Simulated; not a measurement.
## Geometry relaxation, with input and output: Ti$_{3}$ClO$_{6}$ (part 2 of 3)

Ti$_{3}$ClO$_{6}$ (slab, 20 atoms in the cell); DFT PBE-D3(BJ), scalar-relativistic, plane waves, PAW, PAW set soft_1, no spin polarisation; cutoff 420 eV, 2×2×1 k-mesh, Gaussian smearing of 0.02 eV. The structure derives from an entry of the Crystallography Open Database. The input holds or restrains some coordinates. It belongs to a series of runs on one base structure; here: end point B relaxed.

Geometry of the input (Å; fractional positions):
```
5.4617  0.0000  0.0000
1.6042  5.2208  0.0000
0.0000  0.0000  18.8044
Ti 0.0000  0.0000  0.0532
Ti 0.3865  0.3865  0.1113
O  0.1785  0.1785  0.1292
O  0.0595  0.7135  0.1113
O  0.5944  0.5944  0.0934
O  0.7135  0.0595  0.1113
Ti 0.7730  0.7730  0.1695
Ti 0.1594  0.1594  0.2276
O  0.9515  0.9515  0.2455
O  0.8324  0.4864  0.2276
O  0.3674  0.3674  0.2097
O  0.4864  0.8324  0.2276
Ti 0.5459  0.5459  0.2858
Ti 0.9324  0.9324  0.3439
O  0.7244  0.7244  0.3619
O  0.6054  0.2594  0.3439
O  0.1404  0.1404  0.3260
O  0.2594  0.6054  0.3439
Cl 0.9324  0.4324  0.3868
Cl 0.7541  -0.0279  0.4778
```

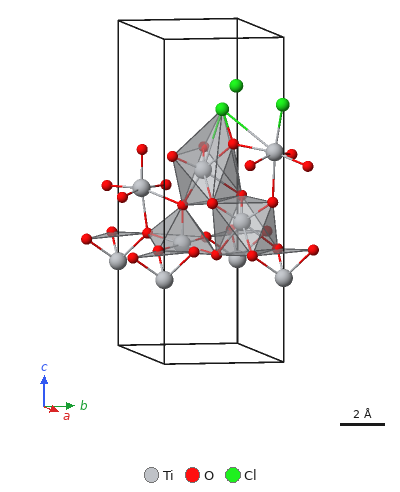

*The geometry at step 17 of the log (polyhedral view of the cell of the calculation, with the vacuum cut short, seen slightly off an axis; polyhedra are completed across the faces of the cell).*

Output, continued:
```
relax step  12: F+E_penalty+E_count = -23984.89764940 eV  Δ(F+E_penalty+E_count) = -1.003e-2 eV  max|allowed force component| = 1.031e-1 eV/Å  Δτ_max = 0.0974 Å  (12 SCF iters, dr2 threshold 1.72e-6 eV, accepted)
preconditioner: auto → LDOS  [insulator: Δε(μ)=0.033 eV  Ē_g=8.905 eV  σ=0.020 eV  W_gap=0.76  n_scr=92 (ndim 8)  ℏωp=16.8 eV  f_vac=0.507  D(μ)=14.21/eV (n_scr^D=88)  ε∞_Penn≈4.6  β→1.0]
preconditioner: auto → Resta (q_TF=auto, 2.226 Å⁻¹)  ε∞=4.6  [insulator: Δε(μ)=0.085 eV  Ē_g=8.902 eV  σ=0.020 eV  W_gap=1.00  n_scr=92 (ndim 8)  ℏωp=16.8 eV  f_vac=0.507  D(μ)=0.30/eV (n_scr^D=0)  ε∞_Penn≈4.6  vacuum switching on, ρ_ref=5.7e-3 e/Å³  β→0.5]
relax step  13: F+E_penalty+E_count = -23984.90933969 eV  Δ(F+E_penalty+E_count) = -1.169e-2 eV  max|allowed force component| = 1.173e-1 eV/Å  Δτ_max = 0.1500 Å  (14 SCF iters, dr2 threshold 2.84e-6 eV, accepted)
preconditioner: auto → LDOS  [insulator: Δε(μ)=0.047 eV  Ē_g=8.896 eV  σ=0.020 eV  W_gap=0.90  n_scr=92 (ndim 8)  ℏωp=16.8 eV  f_vac=0.504  D(μ)=7.15/eV (n_scr^D=34)  ε∞_Penn≈4.6  β→1.0]
preconditioner: auto → Resta (q_TF=auto, 2.226 Å⁻¹)  ε∞=4.6  [insulator: Δε(μ)=0.098 eV  Ē_g=8.890 eV  σ=0.020 eV  W_gap=1.00  n_scr=92 (ndim 8)  ℏωp=16.8 eV  f_vac=0.505  D(μ)=0.07/eV (n_scr^D=0)  ε∞_Penn≈4.6  vacuum switching on, ρ_ref=5.7e-3 e/Å³  β→0.5]
relax step  14: F+E_penalty+E_count = -23984.93189103 eV  Δ(F+E_penalty+E_count) = -2.255e-2 eV  max|allowed force component| = 1.772e-1 eV/Å  Δτ_max = 0.1994 Å  (11 SCF iters, dr2 threshold 1.38e-5 eV, accepted)
preconditioner: auto → LDOS  [insulator: Δε(μ)=0.048 eV  Ē_g=8.883 eV  σ=0.020 eV  W_gap=0.91  n_scr=92 (ndim 8)  ℏωp=16.8 eV  f_vac=0.503  D(μ)=6.55/eV (n_scr^D=34)  ε∞_Penn≈4.6  β→1.0]
relax step  15: F+E_penalty+E_count = -23984.95570299 eV  Δ(F+E_penalty+E_count) = -2.381e-2 eV  max|allowed force component| = 3.397e-1 eV/Å  Δτ_max = 0.2000 Å  (15 SCF iters, dr2 threshold 3.14e-5 eV, accepted)
preconditioner: auto → LDOS  [metal: Δε(μ)=0.015 eV  Ē_g=8.866 eV  σ=0.020 eV  W_gap=0.40  n_scr=92 (ndim 8)  ℏωp=16.8 eV  f_vac=0.502  D(μ)=30.33/eV (n_scr^D=300)  β→1.0]
relax step  16: F+E_penalty+E_count = -23984.96649769 eV  Δ(F+E_penalty+E_count) = -1.079e-2 eV  max|allowed force component| = 4.320e-1 eV/Å  Δτ_max = 0.1962 Å  (12 SCF iters, dr2 threshold 1.00e-4 eV, accepted)
preconditioner: auto → LDOS  [metal: Δε(μ)=0.012 eV  Ē_g=8.874 eV  σ=0.020 eV  W_gap=0.32  n_scr=92 (ndim 8)  ℏωp=16.8 eV  f_vac=0.502  D(μ)=30.63/eV (n_scr^D=300)  β→1.0]
relax step  17: F+E_penalty+E_count = -23984.97336358 eV  Δ(F+E_penalty+E_count) = -6.866e-3 eV  max|allowed force component| = 1.626e-1 eV/Å  Δτ_max = 0.1019 Å  (12 SCF iters, dr2 threshold 1.00e-4 eV, accepted)
preconditioner: auto → LDOS  [insulator: Δε(μ)=0.023 eV  Ē_g=8.883 eV  σ=0.020 eV  W_gap=0.57  n_scr=92 (ndim 8)  ℏωp=16.8 eV  f_vac=0.502  D(μ)=23.36/eV (n_scr^D=204)  ε∞_Penn≈4.6  β→1.0]
  Residual-converged pass: ⟨swp⟩=1.0  Hψ=412  notcnv=0  max |occ|·‖R‖ = 6.7e-9 eV (tolerance 1.0e-8 eV)  dr2=2.32e-6  dr2_onsite=5.28e-8  max |Δocc| = 1.6e-10
relax step  18: F+E_penalty+E_count = -23984.97515321 eV  Δ(F+E_penalty+E_count) = -1.790e-3 eV  max|allowed force component| = 1.864e-1 eV/Å  Δτ_max = 0.0407 Å  (15 SCF iters, dr2 threshold 3.75e-6 eV, accepted)
preconditioner: auto → LDOS  [metal: Δε(μ)=0.010 eV  Ē_g=8.879 eV  σ=0.020 eV  W_gap=0.28  n_scr=92 (ndim 8)  ℏωp=16.8 eV  f_vac=0.502  D(μ)=30.59/eV (n_scr^D=300)  β→1.0]
  Residual-converged pass: ⟨swp⟩=1.0  Hψ=412  notcnv=0  max |occ|·‖R‖ = 7.0e-9 eV (tolerance 1.0e-8 eV)  dr2=3.74e-6  dr2_onsite=8.66e-8  max |Δocc| = 3.6e-11
relax step  19: F+E_penalty+E_count = -23984.97985856 eV  Δ(F+E_penalty+E_count) = -4.705e-3 eV  max|allowed force component| = 4.168e-2 eV/Å  Δτ_max = 0.0209 Å  (13 SCF iters, dr2 threshold 4.92e-6 eV, accepted)
preconditioner: auto → LDOS  [insulator: Δε(μ)=0.025 eV  Ē_g=8.878 eV  σ=0.020 eV  W_gap=0.62  n_scr=92 (ndim 8)  ℏωp=16.8 eV  f_vac=0.502  D(μ)=26.10/eV (n_scr^D=238)  ε∞_Penn≈4.6  β→1.0]
relax step  20: F+E_penalty+E_count = -23984.97889792 eV  Δ(F+E_penalty+E_count) = +9.606e-4 eV  max|allowed force component| = 6.517e-2 eV/Å  Δτ_max = 0.0215 Å  (22 SCF iters, rejected (line search))
preconditioner: auto → LDOS  [metal: Δε(μ)=0.013 eV  Ē_g=8.878 eV  σ=0.020 eV  W_gap=0.35  n_scr=92 (ndim 8)  ℏωp=16.8 eV  f_vac=0.502  D(μ)=29.14/eV (n_scr^D=288)  β→1.0]
relax step  21: F+E_penalty+E_count = -23984.97965076 eV  Δ(F+E_penalty+E_count) = +2.078e-4 eV  max|allowed force component| = 5.834e-2 eV/Å  Δτ_max = 0.0107 Å  (20 SCF iters, rejected (line search))
preconditioner: auto → LDOS  [insulator: Δε(μ)=0.022 eV  Ē_g=8.878 eV  σ=0.020 eV  W_gap=0.56  n_scr=92 (ndim 8)  ℏωp=16.8 eV  f_vac=0.502  D(μ)=26.50/eV (n_scr^D=238)  ε∞_Penn≈4.6  β→1.0]
relax step  22: F+E_penalty+E_count = -23984.98022483 eV  Δ(F+E_penalty+E_count) = -3.663e-4 eV  max|allowed force component| = 1.389e-2 eV/Å  Δτ_max = 0.0054 Å  (20 SCF iters, accepted)
```

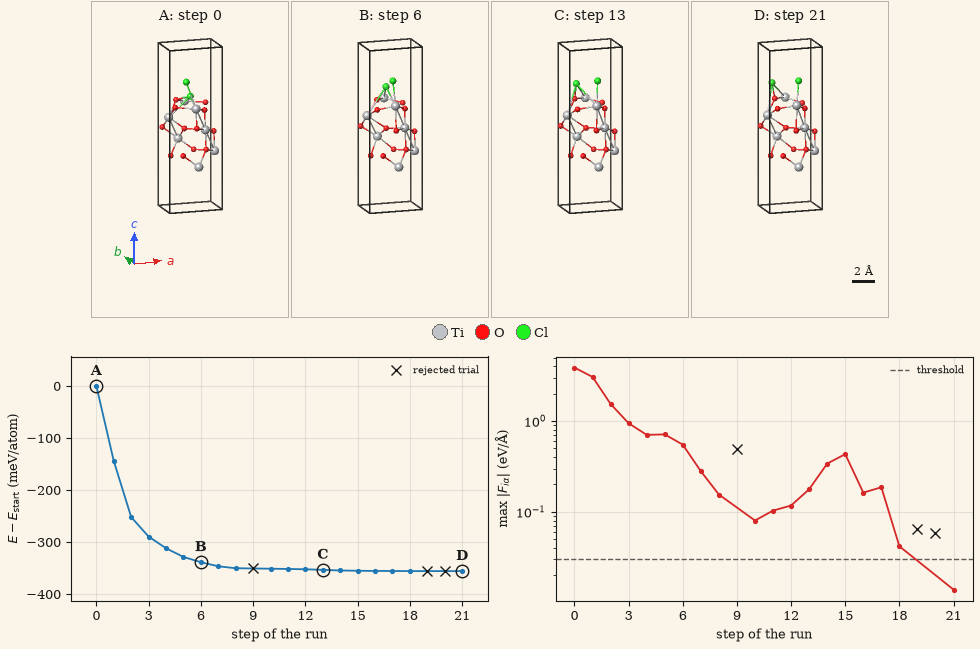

*Frames of the restrained relaxation (ball-and-stick view of the cell of the calculation, with the vacuum cut short (origin shifted), seen slightly off an axis) above the curves, on which the letters mark them (the first geometry is step 0 here and step 1 in the log).*

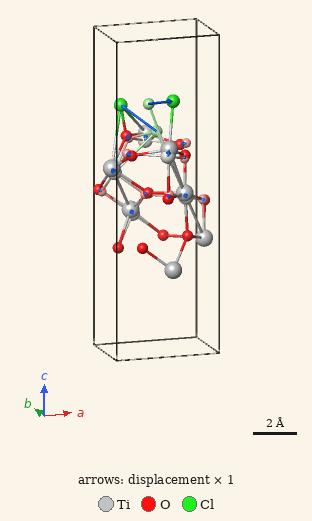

*Start (faint) and end (solid) with the displacements as blue arrows, at true length (ball-and-stick view of the cell of the calculation, with the vacuum cut short (origin shifted), seen slightly off an axis).*

The energy falls by 356 meV per atom in 21 geometry steps. The largest force component left free by the constraints goes from 3.9 to 0.014 eV/Å. The line search rejected the trial steps at points 9, 19, 20 (counted from 0) and went back. The largest move is that of Cl19, 2.09 Å. Largest moves by element: Cl 2.09 Å, Ti 0.38 Å, O 0.31 Å. The cell doesn't change. Among the contacts that change: Ti14–Cl19 2.848 → 3.980 Å, O9–Ti14 1.858 → 2.343 Å, Ti14–Cl20 2.684 → 2.267 Å, Ti8–O11 1.858 → 2.253 Å. Near contacts open: Ti14–Cl19 (2.85 → 3.98 Å). Among the angles that change: Ti7–O9–Ti8 127.2° → 149.3°, Ti8–O11–Ti13 127.2° → 106.5°, Ti8–O9–Ti14 105.6° → 85.7°. (Atoms are counted from 1 in the order of the input.)

```
NSCF: frozen V_eff on 4 k-points
the band table was solved once a step of the walk had ended and its energy, with any forces and stress, was formed, with the checks that follow a solve (2131 applications of the Hamiltonian). They found nothing against the state; the energy, forces and stress were not computed again (output.eigenvalues in the input reference)
WARN: The output density's exchange-correlation potential varies sharply where the density is thin. Do not read a vacuum level from v_tot or v_xc, or from such a field of the output density. On a cell that repeats whose density bears no net charge and no dipole along the vacuum's axis use v_es (v_loc + v_h of the components); under efield.dipole_correction with no amplitude use v_es + v_field, which holds any external_charges[].barrier, or the levels of the report's work_function block, which leave it out; under a non-zero efield.amplitude the vacuum is tilted and has no level; on a cell that repeats and bears such a dipole with no correction it is tilted too, and efield.dipole_correction with no amplitude gives each side of its ramp a level where efield: is served; in a cell that repeats whose density bears a net charge (total_charge, or a fill off its count) it is curved and has none; of a slab under crystal.periodic whose density bears no net charge use v_es, which has a level on each side, short of where the two are joined; of another it falls or rises all the way out and has none; of a slab beside external_charges read slab_vacuum_level instead, which it has where they leave it neutral. The grid or the basis barely resolves most such structure, and the values can differ between equally converged runs; as a rule a tighter scf.convergence.dr2_threshold does not remove it. Where the density itself ripples (under the LDA too) a higher basis.ecutwfc lessens it. The files hold the spikes' plane waves up to the density's cutoff. Files: v_tot_of_output_density and the like, and their columns of v_z.tsv (output.write_potential); v_xc_of_output_density and the like, and their columns of v_comp_z.tsv (output.write_potential_components). Measured: with its Gaussian average of σ = 0.25 Å subtracted twice, the exchange-correlation potential is over 0.1 eV at 1870 of the grid points where the equally averaged density (valence and model cores) is under 1e-3 e/Å³, and 1.08 eV at the most among them, at an averaged density of 8.9e-4 e/Å³. The input density's (outcome.potential() and, of a run that writes arrays, v_tot and v_xc) is over 0.1 eV, so measured, at 1802 points of its own thin density, 1.08 eV at the most. See output.write_potential in the manual, Limitations
Free energy (F): -23984.980225 eV
Harris-Foulkes:  -23984.980225 eV  (|F-HF|=7.73e-9)
Internal energy: -23984.974562 eV  (E = F + TS)
E sigma→0 (E₀):  -23984.977393 eV
Entropy (-TS):   -0.005663 eV (-0.283 meV/atom)
Fermi energy:    0.901968 eV
--- Per-component energies (eV) ---
  E_band       = -2464.801736
  E_kinetic    = 3990.277869
  E_local      = -95990.680403  (includes V_loc(G=0)·N_el)
  E_nonlocal   = 1040.198579
  E_hartree    = 46119.375009
  E_xc         = -1766.858261
[...]
  E_vxc        = -2195.820391  (∫ρ·V_xc dr)
  E_paw        = -9509.789766  (= ΣΔE_a)
  E_vpaw       = -1547.505513  (= ΣTr[D̂ρ^β])
  E_aug_tail   = 0.008759  (compensation charges beyond the density's cutoff)
  E_ewald      = 32135.891685
  E_disp       = -3.398033  (pairwise vdW)
  E_smearing   = -0.005663  (= −TS)
  E_closure    = -0.000000  (closes the sum)
  Σ components = -23984.980225   (vs F -23984.980225, Δ=0.00e0)
--- Forces (eV/Å), atoms counted from 1 ---
  atom   1  Ti    -1.16239232    -0.85642635     8.06723028
  atom   2  Ti     2.45854843     1.81568127     3.29508006
  atom   3  O     -2.77119200    -2.04709886    -4.42007169
  atom   4  O      1.88181515    -0.50252427    -3.39230687
  atom   5  O     -0.48310980    -0.35886971    -0.15868428
  atom   6  O      0.07412201     1.94377114    -3.38811480
  atom   7  Ti    -0.00489929    -0.00142467     0.00364101
  atom   8  Ti     0.00281439    -0.00077783     0.00922417
  atom   9  O     -0.00363535     0.00188537     0.00101224
  atom  10  O      0.00175895     0.00267981    -0.00139120
  atom  11  O      0.00211001     0.00064110    -0.00840581
  atom  12  O      0.00072482    -0.00082876     0.00036217
  atom  13  Ti    -0.00230418     0.00764532    -0.00988155
  atom  14  Ti    -0.00065707     0.00318633    -0.00213112
  atom  15  O     -0.00334312    -0.00104065     0.00887310
  atom  16  O     -0.00099686    -0.00067139     0.00506666
  atom  17  O     -0.00490802    -0.00461123    -0.00375816
  atom  18  O      0.01388549    -0.00265831    -0.00303618
  atom  19  Cl     0.00012489     0.00067534    -0.00030738
  atom  20  Cl     0.00151720     0.00075353    -0.00236611
  max |Σ_I F_I| component: 3.45e-5 eV/Å
--- Band table (eV) ---
  k-point 0: bands = ["-57.7641", "-56.4351", "-55.9876", "-55.8011", "-55.6920", "-55.5824", "-34.1405", "-34.0959", "-33.9150", "-32.9251", "-32.7413", "-32.6561", "-32.4464", "-32.3568", "-32.3225", "-32.1888", "-32.1207", "-32.0590", "-31.9972", "-31.9890", "-31.9359", "-31.9077", "-31.8891", "-31.8323", "-19.2175", "-17.8113", "-17.0304", "-16.8316", "-16.6170", "-16.1787", "-15.9101", "-15.9071", "-15.7335", "-15.4603", "-15.3893", "-15.0803", "-12.5101", "-12.1656", "-5.2242", "-5.1260", "-4.6370", "-4.4786", "-4.1586", "-4.1220", "-4.0361", "-3.9702", "-3.7442", "-3.6575", "-3.4049", "-3.3803", "-3.2585", "-3.1538", "-2.9057", "-2.7866", "-2.4047", "-2.3824", "-2.2433", "-2.1817", "-2.0556", "-1.9781", "-1.8487", "-1.6750", "-1.5527", "-1.5133", "-1.1213", "-1.0273", "-1.0199", "-0.8936", "-0.7169", "-0.5864", "-0.4884", "-0.3796", "-0.2874", "-0.1988", "-0.1475", "0.2243", "0.3734", "0.4869", "0.8909", "0.9092", "1.3424", "1.4663", "1.8995", "2.2616", "2.7638", "3.1187", "3.2239", "3.3402", "3.4501", "3.6001", "3.7071", "3.7266", "3.8281", "3.9617", "4.0629", "4.2802", "4.5088", "4.5644", "4.5682"]
  k-point 1: bands = ["-57.7641", "-56.4351", "-55.9876", "-55.8011", "-55.6920", "-55.5825", "-34.1412", "-34.0952", "-33.9152", "-32.9251", "-32.7418", "-32.6569", "-32.4495", "-32.3520", "-32.3172", "-32.1914", "-32.1189", "-32.0594", "-31.9911", "-31.9880", "-31.9219", "-31.9018", "-31.8840", "-31.8714", "-19.2095", "-17.5579", "-17.1943", "-16.9156", "-16.4282", "-16.2181", "-16.0938", "-15.9196", "-15.6788", "-15.4998", "-15.3625", "-15.1859", "-12.4160", "-12.2649", "-5.1402", "-4.7173", "-4.5402", "-4.3395", "-4.2762", "-4.1310", "-4.0783", "-3.5673", "-3.4185", "-3.4107", "-3.3147", "-3.2782", "-3.1959", "-3.1247", "-3.0439", "-2.9317", "-2.6071", "-2.3406", "-2.2631", "-2.1413", "-2.0484", "-1.9934", "-1.8781", "-1.7251", "-1.5301", "-1.4812", "-1.3827", "-1.3737", "-1.2161", "-0.9748", "-0.8755", "-0.7071", "-0.6353", "-0.5289", "-0.3096", "-0.2301", "-0.1130", "-0.0289", "0.0916", "0.3694", "0.6439", "1.1369", "1.4257", "1.5278", "1.8978", "2.3626", "2.5288", "2.9090", "3.1694", "3.2825", "3.3889", "3.5191", "3.5436", "3.6686", "3.8678", "4.0462", "4.1974", "4.3442", "4.4287", "4.5734", "4.6378"]
```

The PBE-D3(BJ) relaxation behind this (20 atoms in its input) needed 87 s of wall time on 2 threads of AMD EPYC 9R45 (Zen 5), with a peak memory of 1.1 GiB. Command: `dft run input.yaml --threads 2 --pin off --max-ram 5120MiB --backend cpu --events-out ev --progress --plain --runs-dir out`. The host was shared, and the program was a development build.
